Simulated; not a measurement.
The input:

```
crystal:
  lattice:
    - [4.4499258688, 0.0, 0.0]
    - [-2.2249629343, 3.8537488473, 0.0]
    - [0.0, 0.0, 3.7144838622]
  atoms:
    - { symbol: Al, position: [0.0, 0.0, 0.5] }
    - { symbol: Ga, position: [0.3333333333, 0.6666666667, 0.5] }
    - { symbol: Gd, position: [0.6666666667, 0.3333333333, 0.0], spin: 7.0 }
basis:
  ecutwfc: 420
  ecutrho_ratio: 4
kpoints:
  mp_grid: { grid: [4, 4, 4] }
hamiltonian:
  xc: pbe
  hubbard: { sites: [{ species: Gd, l: f, u_eff: 6.0 }] }
scf:
  occupations: { method: gaussian, width: 0.05 }
output:
  forces: true
  stress: true
  eigenvalues: true
  populations: true
  hubbard: { sites: [{ species: Gd, l: f }] }
magnetization:
  spin_polarized: true
```

Command:
```bash
dft run input.yaml --threads 4 --pin off --max-ram 6144MiB --backend cpu --events-out ev --progress --plain --runs-dir out
```

How will the Gd f shell be filled?

Counting eigenvalues over 0.6 as filled, Gd has 7 filled f states (f⁷), 7 up and 0 down; the eigenvalues sum to 7.0.

The k mesh is coarse for this system. Spin-orbit coupling is left out, which matters for Gd. Open shells can settle in several states, and this one need not be the lowest.

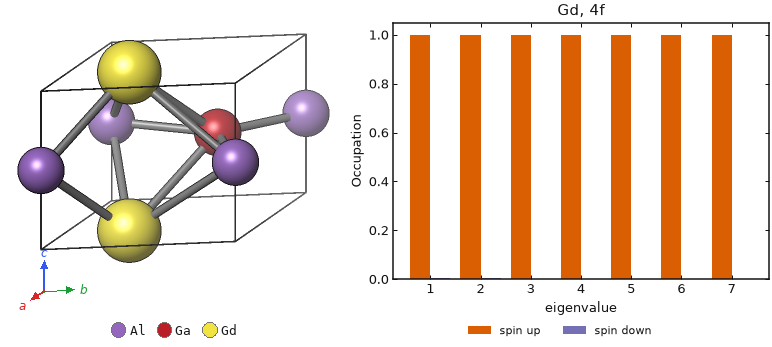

Eigenvalues of the local occupation matrix of the f shell (Löwdin-orthogonalised atomic projectors). The structure is drawn too.

Time and hardware: the PBE+U single point behind this (3 atoms in its input) took 2.3 s of wall time on 4 threads of AMD EPYC 7R43 (Zen 3), with a peak memory of 0.5 GiB. The host was shared with other jobs. The program was a development build.
